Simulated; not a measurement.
# Bilayer CaHBr as photoemission might map it

Two sheets of CaHBr, cut from the crystal (space group P4/nmm), with relaxed atoms (a = 3.717 Å in the plane). On the left, the states along lines of the zone; on the right, cuts at fixed wave vector, each scaled to its own maximum. Computed with LDA (a plane-wave cutoff of 420 eV and 8 × 8 × 1 k-points). Zero is the highest filled state on the path.

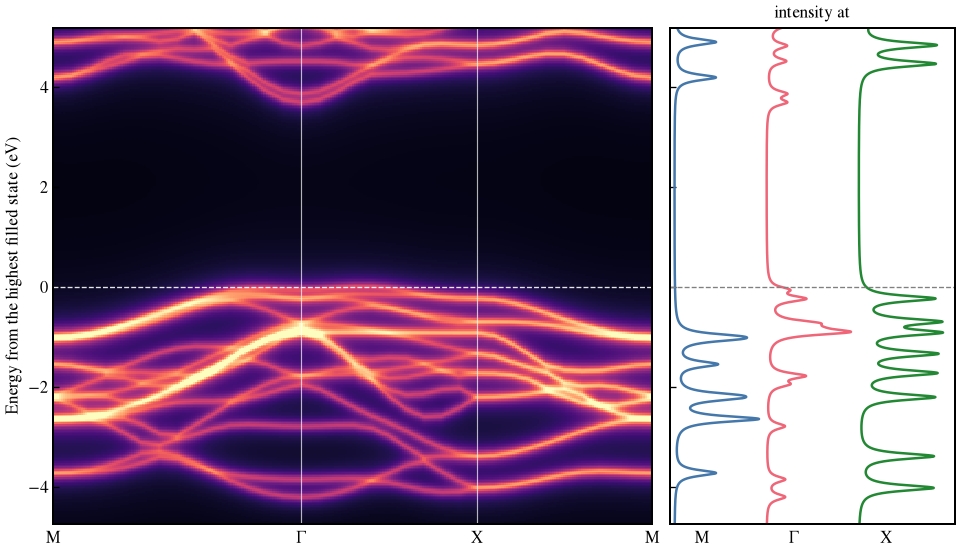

The highest filled state on the path lies between Γ and X, about 30 % of the way from Γ, the lowest empty one at Γ: an indirect gap of 3.69 eV, with 3.75 eV for the smallest vertical step, at Γ. The two differ so little that spin–orbit coupling, another lattice constant or another functional could make the gap direct. The curve at X has its uppermost filled peaks at −0.24 and −0.70 eV.

For this picture levels are drawn 140 meV wide (full width at half height), and joined by number between the computed points, so a crossing can look like a narrow gap; bright means much weight. Kohn–Sham levels stand in for the energies that photoemission would measure, and matrix elements, which fade or hide some bands in a real spectrum, are left out. Photoemission itself sees only the part below zero. Whether CaHBr takes this crystal structure at room conditions isn't tested here. Gaps from this functional are too small as a rule. Spin–orbit coupling is left out.

Run time: 13 s on 4 threads of Intel Xeon at 2.60GHz (Ice Lake), shared host (SCF, states at listed k-points, fields at the nuclei and DOS, LDA, CaHBr, 12 atoms, k-mesh 8×8×1, cutoff 420 eV).
